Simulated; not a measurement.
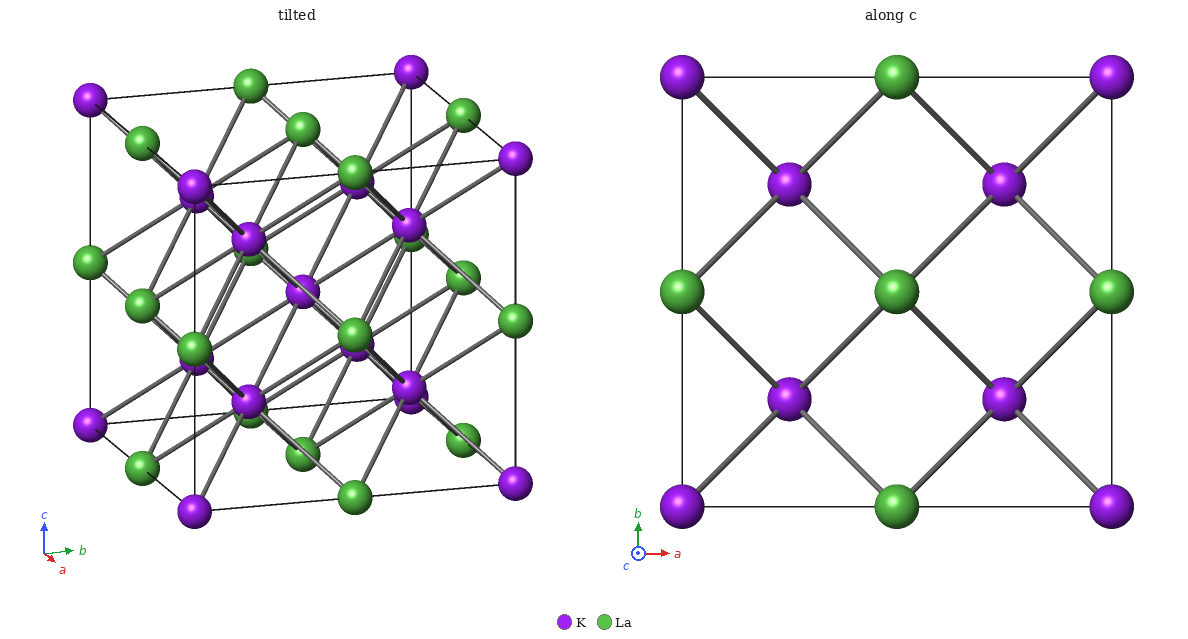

A ball-and-stick rendering, viewed slightly off an axis and along the c axis. Atoms at the boundary of the conventional unit cell (the box) are drawn once for each face, edge or corner they touch. Cell: a = 9.44 Å, b = 9.44 Å, c = 9.44 Å, α = 90.00°, β = 90.00°, γ = 90.00°.

The cell started as a structure type filled with these elements by a generator (whether the compound takes this form wasn't checked). Earlier steps of the study, as a rule a relaxation of our own, may have changed the cell and positions, so they can lie some per cent off the listed ones. It went into a calculation with the program.

Characterise what is shown.

Answer. The structure is one of K$_{5}$La$_{3}$. The symmetry is that of Im-3m (No. 229), on a body-centred cubic lattice. It has 16 atoms to the cell (10 K, 6 La). The La atoms are each bonded to eight K in a cubic arrangement at about 4.1 Å. K takes two kinds of site: 2a with eight K in a cubic arrangement at about 4.1 Å; 8c with six La and two K in a cubic arrangement (about 4.1 Å to La, 4.1 Å to K). The bonds build a three-dimensional framework.

Level of theory and settings: DFT PBE, scalar-relativistic, plane waves, PAW, wavefunction cutoff 420 eV, k-points about 0.16 Å⁻¹ apart, Gaussian smearing of 0.1 eV, no spin polarisation.

What is the electronic character?

Answer. A metal: bands cross the Fermi level.

Give the Bader charge of each element.

Answer. K +0.41 to +0.45 e; La -0.69 e.

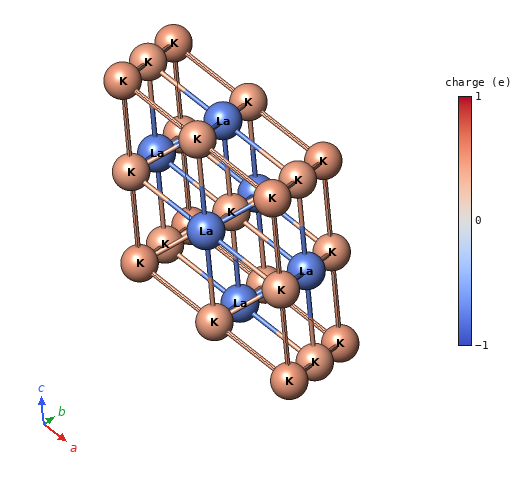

The atoms coloured by those charges. The run's cell of 8 atoms is drawn, so axes and origin can differ from the first picture.

Is the structure relaxed at this level of theory?

Answer. Yes. All forces vanish to within 0.01 eV/Å. The pressure is 0.0 GPa, close to zero.

The PBE single point behind this (8 atoms in its input) needed 5.3 min (wall time) on one thread of Intel Xeon at 2.5 GHz (Skylake/Cascade Lake), with a peak memory of 1.4 GiB. Launch command: `dft run input.yaml --threads 1 --pin off --max-ram 2560MiB --backend cpu --events-out ev --progress --plain --runs-dir out`. The host was shared, so the time is rough. The program was a development build.
